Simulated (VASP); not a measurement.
# Match the bands to the compounds

MoSe₂ and WSe₂ in one structure type (P6₃/mmc), both calculated in VASP with the TB-mBJ functional. They differ in one element alone, Mo and W, which stand in one column of the periodic table. Each panel has its zero at its own valence-band top.

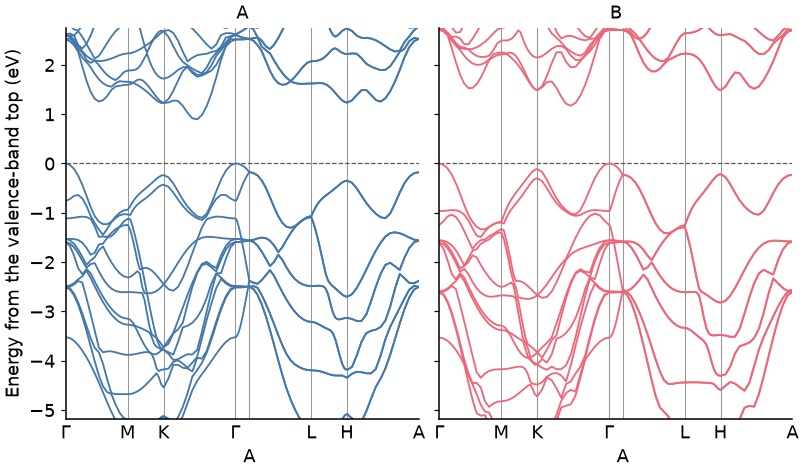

**Which panel shows which compound? The gap rises down the column in these runs.**

A is MoSe₂ and B is WSe₂.

```
compound  a (Å)  gap on the path (eV)      kind  valence top                               conduction bottom
   MoSe₂   3.28                  0.90  indirect            Γ  between K and Γ (about 47 % of the way from K)
    WSe₂   3.30                  1.17  indirect            Γ  between K and Γ (about 47 % of the way from K)
```

Both gaps are indirect on this path. Spin–orbit coupling is left out, which matters most for the heaviest of them.

Run times and hardware (VASP, SCF and bands, TB-mBJ, 6 atoms, k-mesh 8×8×2, cutoff 400 eV), on shared hosts:

| formula | hardware | wall time |
| --- | --- | --- |
| MoSe2 | 4 MPI ranks of Intel Xeon Platinum 8488C (Sapphire Rapids) | 3.3 min |
| WSe2 | 4 MPI ranks of AMD EPYC 9R14 (Zen 4) | 1.9 min |
